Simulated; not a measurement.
**Run report: CrBr2, geometry relaxation (part 1 of 2)**

- system: CrBr2 (C2/m, 3 atoms in the cell)
- method: DFT r2SCAN, scalar-relativistic, plane waves, PAW, spin-polarised

The structure derives from a Materials Project entry. It belongs to a series of runs on one base structure; here: volume × 0.97, shape and atoms relaxed. Figures and captions count atoms from 1; the log counts them from 0 in places.

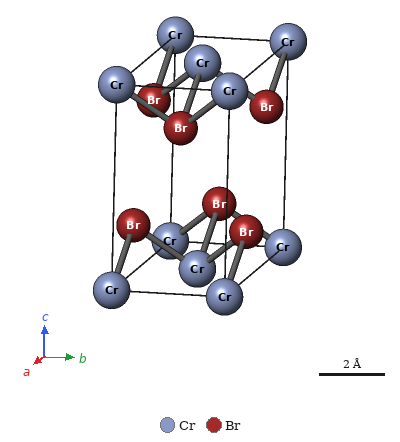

*The structure as given in the input (ball-and-stick view of the cell 2 times as large as that of the calculation, set on its symmetry axes, seen slightly off an axis). An atom can appear more than once, as a periodic image.*

Near neighbours in the periodic cell (some may lie outside the picture): Cr has 6 Br at 2.52 to 3.06 Å; Br has 3 Cr at 2.52 to 3.06 Å.

## Key numbers

```json
{"quantity": "outcome", "value": "converged"}
{"quantity": "space group (tolerance 0.01 Å)", "value": "C2/m (12)"}
{"quantity": "electrons treated", "value": "28"}
{"quantity": "free energy", "value": "−8971.4568 eV"}
{"quantity": "Fermi energy", "value": "5.470 eV"}
{"quantity": "gap on the k-point mesh", "value": "0.88 eV"}
{"quantity": "net moment of the cell", "value": "4.00 μB"}
{"quantity": "integrated absolute moment", "value": "4.19 μB"}
{"quantity": "pressure", "value": "0.37 GPa"}
{"quantity": "final volume", "value": "83.21 Å³"}
{"quantity": "largest force (length of the vector) at the end", "value": "0.011 eV/Å"}
{"quantity": "final cell", "value": "a = 4.033 Å, b = 4.033 Å, c = 6.371 Å, α = 94.88°, β = 94.88°, γ = 53.75°"}
{"quantity": "hardware", "value": "1 thread of Arm Neoverse V2, 24 GiB of memory available, shared host"}
{"quantity": "wall time", "value": "2.9 min"}
{"quantity": "peak memory", "value": "0.76 GiB"}
```

## Notes

The electronic state found may not be the lowest one.

## Input file
```yaml
crystal:
  lattice:
    - [3.5967106902, -1.8081829256, 0.0196034545]
    - [3.5967106902, 1.8081829256, 0.0196034545]
    - [-0.6642786044, 0.0, 6.3934908336]
  atoms:
    - { symbol: Cr, position: [0.0, 0.0, 0.0], spin: 3.92 }
    - { symbol: Br, position: [0.6487991152, 0.6487991152, 0.2320703135] }
    - { symbol: Br, position: [0.3512008848, 0.3512008848, 0.7679296865] }
basis:
  ecutwfc: 500
kpoints:
  mp_grid: { grid: [8, 8, 4] }
hamiltonian:
  xc: r2scan
scf:
  occupations: { method: gaussian, width: 0.02 }
output:
  forces: true
  stress: true
  eigenvalues: true
  populations: true
magnetization:
  spin_polarized: true
relax:
  adjacent_minimum: "off"
  f_tol: 0.01
  max_steps: 30
  cell: { stress_tol: 0.1, fix: [volume] }
```

Launch command:
```bash
dft run input.yaml --threads 1 --pin off --max-ram 2560MiB --backend cpu --events-out ev --progress --plain --runs-dir out
```

## Output
```
Engine: dft, aarch64-unknown-linux-gnu
Pseudopotentials: kind: paw
Pseudopotential: Cr, paw, valence charge 14, recommended cutoff 500 eV (meta_gga), Cr.paw
Pseudopotential: Br, paw, valence charge 7, recommended cutoff 500 eV (meta_gga), Br.paw
Functional definition: r2SCAN
  parameter k0 = 0.174
  parameter k1 = 0.065
  parameter a1 = 4.9479
  exchange = r2scan_x(k0 = k0, k1 = k1, a1 = a1)
  correlation = r2scan_c
Crystal: 3 atoms, lattice volume = 83.207 Å³
Basis set: ecut = 500 eV, 2115 PW (Γ), exchange–correlation on 120×120×192 points (64 copies of the dense FFT grid, shifted against one another)
Bands: 20, of which v1, the nominal top of the filled ones, is band 14 counted from 1 (13 counted from 0)
Symmetry: 4 space group operations
Space group: C2/m (ITA 12), of the structure as read, at distance tolerance 4.4e-5 Å
Magnetic group: BNS 12.58 (UNI 65), of the structure as read, at distance tolerance 4.4e-5 Å
k-points: 78 of 256
Non-local potential: Cr, projectors of the file, l = 0: 3, l = 1: 2, l = 2: 3, l = 3: 1
Non-local potential: Br, projectors of the file, l = 0: 2, l = 1: 2, l = 2: 2
PAW form: soft (Blöchl's): semilocal exchange-correlation on the pseudo side does not see the compensation charge
PAW frozen core: Cr, regenerated for the run's functional (the file was generated under x = pbe(κ = 0.804, μ = 0.2195149727645171), c = pbe(β = 0.06672455060314922))
PAW frozen core: Br, regenerated for the run's functional (the file was generated under x = pbe(κ = 0.804, μ = 0.2195149727645171), c = pbe(β = 0.06672455060314922))
PAW one-centre angular grid: Cr, 590 points (default); XC on 160 Gauss nodes
PAW one-centre angular grid: Br, 302 points (default); XC on 160 Gauss nodes
Initial density: superposition of atomic densities (chi_scale 0.1, normalization cell, long waves kept (reshape's long-wave potential 0.18 eV rms))
Starting moments: Σ|m| = 3.92 μB on 1 of 3 sites
Initial wavefunctions: pseudopotential atomic-orbital guess
Functional: x = r2scan, c = r2scan; τ floored in thin density (d = 2e-4 eV/Å³)
SCF iter   1: F=—  HF=-8972.381179 eV  |F-HF|=—  |Δ(HF+E_count)|=         —  Δρ=6.07e-2 (↑6.07e-2 ↓1.60e-2)  dr2=6.40e0  dr2_τ=3.46e-2  dr2_m=6.93e-1  M=4.000 μB ∫|m|=4.337 μB  β_m=1.00  ethr=3.10e-3  ⟨swp⟩=6.5  Hψ=16107  notcnv=0
Mixer restart at iter 1: flushing history
preconditioner: auto → Resta (q_TF=auto, 2.275 Å⁻¹)  ε∞=4.5  [insulator: Δε(μ)=0.232 eV  Ē_g=9.690 eV  σ=0.020 eV  W_gap=1.00  n_scr=22 (ndim 8)  ℏωp=18.2 eV  f_vac=0.063  D(μ)=0.00/eV (n_scr^D=0)  ε∞_Penn≈4.5]
spin=Collinear: Resta preconditioning applied to the charge; magnetization (m = ρ↑ − ρ↓) channel mixes plain (no charge-response kernel on spin).
SCF iter   2: F=—  HF=-8971.387938 eV  |F-HF|=—  |Δ(HF+E_count)|=   9.93e-1  Δρ=1.64e-2 (↑1.29e-2 ↓1.64e-2)  dr2=1.26e0  dr2_τ=6.80e-3  dr2_m=3.83e-2  M=4.000 μB ∫|m|=4.242 μB  β_m=1.00  ethr=3.10e-3  ⟨swp⟩=2.9  Hψ=7636  notcnv=0  defer=212  κ⁻¹=1.0e0(r=1)
SCF iter   3: F=—  HF=-8971.305888 eV  |F-HF|=—  |Δ(HF+E_count)|=   8.20e-2  Δρ=8.16e-3 (↑8.16e-3 ↓7.49e-3)  dr2=2.55e-1  dr2_τ=2.00e-3  dr2_m=1.09e-3  M=4.000 μB ∫|m|=4.186 μB  β_m=1.00  ethr=3.10e-3  ⟨swp⟩=2.1  Hψ=4419  notcnv=0  defer=212  κ⁻¹=7.5e-2(r=2)
SCF iter   4: F=—  HF=-8971.368058 eV  |F-HF|=—  |Δ(HF+E_count)|=         —  Δρ=5.81e-3 (↑4.43e-3 ↓5.81e-3)  dr2=7.24e-2  dr2_τ=9.98e-4  dr2_m=1.30e-3  M=4.000 μB ∫|m|=4.184 μB  β_m=1.00  ethr=9.10e-4  ⟨swp⟩=2.5  Hψ=5298  notcnv=0  defer=212
Mixer restart at iter 4: flushing history
SCF iter   5: F=—  HF=-8971.401701 eV  |F-HF|=—  |Δ(HF+E_count)|=   3.36e-2  Δρ=3.85e-3 (↑3.47e-3 ↓3.85e-3)  dr2=3.98e-2  dr2_τ=4.14e-4  dr2_m=1.70e-4  M=4.000 μB ∫|m|=4.188 μB  β_m=1.00  ethr=2.59e-4  ⟨swp⟩=2.0  Hψ=4126  notcnv=0  defer=212  κ⁻¹=1.0e0(r=1)
SCF iter   6: F=—  HF=-8971.447002 eV  |F-HF|=—  |Δ(HF+E_count)|=   4.53e-2  Δρ=1.25e-3 (↑1.25e-3 ↓9.67e-4)  dr2=3.87e-3  dr2_τ=5.07e-5  dr2_m=1.74e-4  M=4.000 μB ∫|m|=4.187 μB  β_m=1.00  ethr=1.42e-4  ⟨swp⟩=2.1  Hψ=6112  notcnv=0  defer=212  κ⁻¹=8.7e-3(r=2)
SCF iter   7: F=—  HF=-8971.448537 eV  |F-HF|=—  |Δ(HF+E_count)|=   1.54e-3  Δρ=5.64e-4 (↑5.43e-4 ↓5.64e-4)  dr2=1.43e-3  dr2_τ=1.30e-5  dr2_m=1.61e-6  M=4.000 μB ∫|m|=4.181 μB  β_m=1.00  ethr=1.38e-5  ⟨swp⟩=2.7  Hψ=5430  notcnv=0  defer=212  κ⁻¹=2.6e-3(r=3)
SCF iter   8: F=—  HF=-8971.448345 eV  |F-HF|=—  |Δ(HF+E_count)|=   1.92e-4  Δρ=2.50e-4 (↑2.34e-4 ↓2.50e-4)  dr2=1.49e-4  dr2_τ=3.86e-6  dr2_m=1.31e-6  M=4.000 μB ∫|m|=4.182 μB  β_m=1.00  ethr=5.12e-6  ⟨swp⟩=2.2  Hψ=4998  notcnv=0  defer=212  κ⁻¹=1.5e-4(r=4)
SCF iter   9: F=—  HF=-8971.448460 eV  |F-HF|=—  |Δ(HF+E_count)|=   1.15e-4  Δρ=2.08e-4 (↑2.08e-4 ↓1.37e-4)  dr2=6.30e-5  dr2_τ=9.78e-7  dr2_m=3.52e-6  M=4.000 μB ∫|m|=4.181 μB  β_m=1.00  ethr=5.31e-7  ⟨swp⟩=2.8  Hψ=5270  notcnv=0  defer=212  κ⁻¹=1.3e-4(r=5)
SCF iter  10: F=—  HF=-8971.448629 eV  |F-HF|=—  |Δ(HF+E_count)|=   1.69e-4  Δρ=7.42e-5 (↑7.42e-5 ↓5.40e-5)  dr2=9.03e-6  dr2_τ=1.60e-7  dr2_m=4.27e-7  M=4.000 μB ∫|m|=4.182 μB  β_m=1.00  ethr=2.25e-7  ⟨swp⟩=2.0  Hψ=4925  notcnv=0  defer=212  κ⁻¹=6.5e-5(r=6)
SCF iter  11: F=—  HF=-8971.448641 eV  |F-HF|=—  |Δ(HF+E_count)|=   1.12e-5  Δρ=3.24e-5 (↑3.13e-5 ↓3.24e-5)  dr2=2.65e-6  dr2_τ=8.17e-8  dr2_m=6.48e-9  M=4.000 μB ∫|m|=4.182 μB  β_m=1.00  ethr=3.22e-8  ⟨swp⟩=2.2  Hψ=4984  notcnv=0  defer=212  κ⁻¹=9.4e-6(r=7)
SCF iter  12: F=—  HF=-8971.448642 eV  |F-HF|=—  |Δ(HF+E_count)|=   1.57e-6  Δρ=1.02e-5 (↑8.46e-6 ↓1.02e-5)  dr2=2.03e-7  dr2_τ=4.35e-9  dr2_m=1.02e-8  M=4.000 μB ∫|m|=4.182 μB  β_m=1.00  ethr=9.46e-9  ⟨swp⟩=2.0  Hψ=4889  notcnv=0  defer=212  κ⁻¹=2.3e-6(r=8)
SCF iter  13: F=—  HF=-8971.448643 eV  |F-HF|=—  |Δ(HF+E_count)|=   3.65e-7  Δρ=6.26e-6 (↑6.26e-6 ↓4.91e-6)  dr2=8.80e-8  dr2_τ=1.19e-9  dr2_m=2.69e-9  M=4.000 μB ∫|m|=4.182 μB  β_m=1.00  ethr=7.24e-10  ⟨swp⟩=2.2  Hψ=5316  notcnv=0  defer=212  κ⁻¹=5.1e-7(r=8)
SCF iter  14: F=—  HF=-8971.448643 eV  |F-HF|=—  |Δ(HF+E_count)|=   6.78e-8  Δρ=3.64e-6 (↑3.64e-6 ↓2.96e-6)  dr2=3.73e-8  dr2_τ=5.42e-10  dr2_m=3.47e-10  M=4.000 μB ∫|m|=4.182 μB  β_m=1.00  ethr=3.14e-10  ⟨swp⟩=1.7  Hψ=3646  notcnv=0  defer=212  κ⁻¹=3.7e-6(r=8)
SCF iter  15: F=-8971.448643 eV  HF=-8971.448643 eV  |F-HF|=4.52e-9  |Δ(HF+E_count)|=   1.80e-8  Δρ=1.13e-6 (↑1.13e-6 ↓1.13e-6)  dr2=2.57e-9  dr2_τ=4.94e-11  dr2_m=3.00e-10  M=4.000 μB ∫|m|=4.182 μB  ethr=1.33e-10  ⟨swp⟩=5.6  Hψ=12770  notcnv=0
SCF 1 converged in 15 iterations: F = -8971.448643 eV  dr2 = 2.57e-9
  greatest PAW one-centre occupation: 1.002 electrons in one spin orbital (limit 2), on the Cr atom at site 0 (counted from 0), in its partial waves of l = 1
relax step   1: F+E_penalty+E_count = -8971.44864270 eV  Δ(F+E_penalty+E_count) = +0.000e0 eV  max|allowed force component| = 2.128e-1 eV/Å  Δτ_max = 0.0000 Å  P = +1.352 GPa  Ω = 83.207 Å³  fix = [volume]  reactions: volume +1.352 GPa  (15 SCF iters, dr2 threshold 1.00e-7 eV, accepted)
Basis set: ecut = 500 eV, 2127 PW (Γ), exchange–correlation on 120×120×192 points (64 copies of the dense FFT grid, shifted against one another)
Initial density: handed on by an earlier stage of this run
Starting moments: Σ|m| = 3.92 μB on 1 of 3 sites; this step starts from the density that it was given
Initial wavefunctions: those handed on with the density
iter 1 solved again at ethr=1.04e-5 eV; its pass at ethr=3.10e-3 eV (dr2=2.90e-3 eV) is discarded
SCF iter   1: F=—  HF=-8971.459036 eV  |F-HF|=—  |Δ(HF+E_count)|=         —  Δρ=1.50e-3 (↑1.50e-3 ↓8.83e-4)  dr2=2.82e-3  dr2_τ=1.10e-2  dr2_m=5.42e-4  M=4.000 μB ∫|m|=4.195 μB  β_m=1.00  ethr=1.04e-5  ⟨swp⟩=2.1  Hψ=19889  notcnv=0
preconditioner: auto → Resta (q_TF=auto, 2.275 Å⁻¹)  ε∞=4.0  [insulator: Δε(μ)=0.891 eV  Ē_g=10.429 eV  σ=0.020 eV  W_gap=1.00  n_scr=22 (ndim 8)  ℏωp=18.2 eV  f_vac=0.074  D(μ)=0.00/eV (n_scr^D=0)  ε∞_Penn≈4.0]
spin=Collinear: Resta preconditioning applied to the charge; magnetization (m = ρ↑ − ρ↓) channel mixes plain (no charge-response kernel on spin).
SCF iter   2: F=—  HF=-8971.452180 eV  |F-HF|=—  |Δ(HF+E_count)|=   6.86e-3  Δρ=6.67e-4 (↑6.67e-4 ↓6.21e-4)  dr2=1.12e-3  dr2_τ=8.98e-6  dr2_m=4.79e-5  M=4.000 μB ∫|m|=4.196 μB  β_m=1.00  ethr=1.01e-5  ⟨swp⟩=3.0  Hψ=6020  notcnv=0  κ⁻¹=1.0e0(r=1)
SCF iter   3: F=—  HF=-8971.452644 eV  |F-HF|=—  |Δ(HF+E_count)|=   4.64e-4  Δρ=4.45e-4 (↑4.45e-4 ↓4.22e-4)  dr2=5.47e-4  dr2_τ=4.71e-6  dr2_m=1.31e-6  M=4.000 μB ∫|m|=4.197 μB  β_m=1.00  ethr=3.98e-6  ⟨swp⟩=2.5  Hψ=3914  notcnv=0  κ⁻¹=1.9e-2(r=2)
SCF iter   4: F=—  HF=-8971.453172 eV  |F-HF|=—  |Δ(HF+E_count)|=   5.29e-4  Δρ=2.65e-4 (↑2.60e-4 ↓2.65e-4)  dr2=2.37e-4  dr2_τ=1.39e-6  dr2_m=1.03e-6  M=4.000 μB ∫|m|=4.197 μB  β_m=1.00  ethr=1.95e-6  ⟨swp⟩=2.1  Hψ=4343  notcnv=0  κ⁻¹=1.7e-3(r=3)
SCF iter   5: F=—  HF=-8971.453533 eV  |F-HF|=—  |Δ(HF+E_count)|=   3.61e-4  Δρ=1.27e-4 (↑1.27e-4 ↓1.16e-4)  dr2=6.98e-5  dr2_τ=3.57e-7  dr2_m=2.77e-7  M=4.000 μB ∫|m|=4.196 μB  β_m=1.00  ethr=8.45e-7  ⟨swp⟩=2.7  Hψ=4955  notcnv=0  κ⁻¹=4.3e-4(r=4)
SCF iter   6: F=—  HF=-8971.453588 eV  |F-HF|=—  |Δ(HF+E_count)|=   5.54e-5  Δρ=6.11e-5 (↑5.16e-5 ↓6.11e-5)  dr2=6.40e-6  dr2_τ=2.61e-7  dr2_m=1.62e-7  M=4.000 μB ∫|m|=4.196 μB  β_m=1.00  ethr=2.49e-7  ⟨swp⟩=2.3  Hψ=4574  notcnv=0  κ⁻¹=8.2e-5(r=5)
SCF iter   7: F=—  HF=-8971.453588 eV  |F-HF|=—  |Δ(HF+E_count)|=   2.30e-8  Δρ=2.60e-5 (↑2.60e-5 ↓2.60e-5)  dr2=1.50e-6  dr2_τ=4.04e-8  dr2_m=1.44e-8  M=4.000 μB ∫|m|=4.196 μB  β_m=1.00  ethr=2.29e-8  ⟨swp⟩=2.5  Hψ=5380  notcnv=0  κ⁻¹=2.4e-5(r=6)
SCF iter   8: F=—  HF=-8971.453591 eV  |F-HF|=—  |Δ(HF+E_count)|=   2.79e-6  Δρ=9.31e-6 (↑9.27e-6 ↓9.31e-6)  dr2=2.28e-7  dr2_τ=3.08e-9  dr2_m=1.24e-8  M=4.000 μB ∫|m|=4.196 μB  β_m=1.00  ethr=5.36e-9  ⟨swp⟩=2.6  Hψ=5131  notcnv=0  κ⁻¹=5.9e-6(r=7)
SCF iter   9: F=—  HF=-8971.453592 eV  |F-HF|=—  |Δ(HF+E_count)|=   7.60e-7  Δρ=5.15e-6 (↑4.84e-6 ↓5.15e-6)  dr2=8.07e-8  dr2_τ=9.65e-10  dr2_m=9.09e-10  M=4.000 μB ∫|m|=4.196 μB  β_m=1.00  ethr=8.14e-10  ⟨swp⟩=2.0  Hψ=4372  notcnv=0  κ⁻¹=7.1e-7(r=8)
SCF iter  10: F=-8971.453592 eV  HF=-8971.453592 eV  |F-HF|=2.57e-8  |Δ(HF+E_count)|=   1.64e-7  Δρ=4.81e-6 (↑4.81e-6 ↓2.93e-6)  dr2=6.57e-8  dr2_τ=2.86e-10  dr2_m=1.22e-9  M=4.000 μB ∫|m|=4.196 μB  ethr=2.88e-10  ⟨swp⟩=2.0  Hψ=9286  notcnv=0
SCF 2 converged in 10 iterations: F = -8971.453592 eV  dr2 = 6.57e-8
relax step   2: F+E_penalty+E_count = -8971.45359207 eV  Δ(F+E_penalty+E_count) = -4.949e-3 eV  max|allowed force component| = 1.161e-1 eV/Å  Δτ_max = 0.0545 Å  P = +0.065 GPa  Ω = 83.207 Å³  fix = [volume]  reactions: volume +0.065 GPa  (10 SCF iters, dr2 threshold 3.00e-7 eV, accepted)
Basis set: ecut = 500 eV, 2119 PW (Γ), exchange–correlation on 120×120×192 points (64 copies of the dense FFT grid, shifted against one another)
iter 1 solved again at ethr=2.35e-6 eV; its pass at ethr=3.10e-3 eV (dr2=6.58e-4 eV) is discarded
SCF iter   1: F=—  HF=-8971.453468 eV  |F-HF|=—  |Δ(HF+E_count)|=         —  Δρ=6.08e-4 (↑6.08e-4 ↓3.60e-4)  dr2=6.39e-4  dr2_τ=1.51e-3  dr2_m=7.06e-5  M=4.000 μB ∫|m|=4.193 μB  β_m=1.00  ethr=2.35e-6  ⟨swp⟩=3.3  Hψ=20174  notcnv=0
preconditioner: auto → Resta (q_TF=auto, 2.275 Å⁻¹)  ε∞=4.0  [insulator: Δε(μ)=0.896 eV  Ē_g=10.472 eV  σ=0.020 eV  W_gap=1.00  n_scr=22 (ndim 8)  ℏωp=18.2 eV  f_vac=0.083  D(μ)=0.00/eV (n_scr^D=0)  ε∞_Penn≈4.0]
spin=Collinear: Resta preconditioning applied to the charge; magnetization (m = ρ↑ − ρ↓) channel mixes plain (no charge-response kernel on spin).
SCF iter   2: F=—  HF=-8971.456461 eV  |F-HF|=—  |Δ(HF+E_count)|=   2.99e-3  Δρ=2.87e-4 (↑2.87e-4 ↓2.67e-4)  dr2=2.23e-4  dr2_τ=2.20e-6  dr2_m=6.32e-6  M=4.000 μB ∫|m|=4.192 μB  β_m=1.00  ethr=2.28e-6  ⟨swp⟩=2.1  Hψ=5951  notcnv=0  κ⁻¹=1.0e0(r=1)
SCF iter   3: F=—  HF=-8971.456486 eV  |F-HF|=—  |Δ(HF+E_count)|=   2.45e-5  Δρ=1.79e-4 (↑1.79e-4 ↓1.76e-4)  dr2=9.47e-5  dr2_τ=9.06e-7  dr2_m=5.88e-8  M=4.000 μB ∫|m|=4.192 μB  β_m=1.00  ethr=7.96e-7  ⟨swp⟩=1.5  Hψ=3552  notcnv=0  κ⁻¹=2.4e-2(r=2)
SCF iter   4: F=—  HF=-8971.456520 eV  |F-HF|=—  |Δ(HF+E_count)|=   3.42e-5  Δρ=8.79e-5 (↑8.21e-5 ↓8.79e-5)  dr2=2.40e-5  dr2_τ=1.54e-7  dr2_m=2.15e-7  M=4.000 μB ∫|m|=4.192 μB  β_m=1.00  ethr=3.38e-7  ⟨swp⟩=2.4  Hψ=4291  notcnv=0  κ⁻¹=2.1e-3(r=3)
SCF iter   5: F=—  HF=-8971.456540 eV  |F-HF|=—  |Δ(HF+E_count)|=   2.02e-5  Δρ=3.71e-5 (↑3.71e-5 ↓3.59e-5)  dr2=6.27e-6  dr2_τ=3.14e-8  dr2_m=1.81e-8  M=4.000 μB ∫|m|=4.192 μB  β_m=1.00  ethr=8.58e-8  ⟨swp⟩=2.1  Hψ=4831  notcnv=0  κ⁻¹=4.5e-4(r=4)
SCF iter   6: F=—  HF=-8971.456544 eV  |F-HF|=—  |Δ(HF+E_count)|=   3.64e-6  Δρ=1.83e-5 (↑1.53e-5 ↓1.83e-5)  dr2=6.02e-7  dr2_τ=2.04e-8  dr2_m=1.96e-8  M=4.000 μB ∫|m|=4.192 μB  β_m=1.00  ethr=2.24e-8  ⟨swp⟩=2.2  Hψ=4344  notcnv=0  κ⁻¹=7.7e-5(r=5)
SCF iter   7: F=-8971.456544 eV  HF=-8971.456544 eV  |F-HF|=2.06e-8  |Δ(HF+E_count)|=   3.16e-7  Δρ=1.16e-5 (↑1.16e-5 ↓9.17e-6)  dr2=2.72e-7  dr2_τ=5.72e-9  dr2_m=5.43e-9  M=4.000 μB ∫|m|=4.192 μB  ethr=1.07e-9  ⟨swp⟩=2.6  Hψ=11489  notcnv=0
the search or the solves at the SCF's close seem to have found levels that the self-consistency loop had missed (the run counts 1). By its estimate they hold under 1e-12 electrons; where the run keeps them, the occupations were computed again with them
SCF 3 converged in 7 iterations: F = -8971.456544 eV  dr2 = 2.72e-7
relax step   3: F+E_penalty+E_count = -8971.45654430 eV  Δ(F+E_penalty+E_count) = -2.952e-3 eV  max|allowed force component| = 1.196e-2 eV/Å  Δτ_max = 0.0198 Å  P = +0.380 GPa  Ω = 83.207 Å³  energy of the carried Pulay correction = +6.429e-18 eV  fix = [volume]  reactions: volume +0.380 GPa  (7 SCF iters, dr2 threshold 3.00e-7 eV, accepted)
Basis set: ecut = 500 eV, 2111 PW (Γ), exchange–correlation on 120×120×192 points (64 copies of the dense FFT grid, shifted against one another)
iter 1 solved again at ethr=1.68e-7 eV; its pass at ethr=3.10e-3 eV (dr2=4.70e-5 eV) is discarded
```
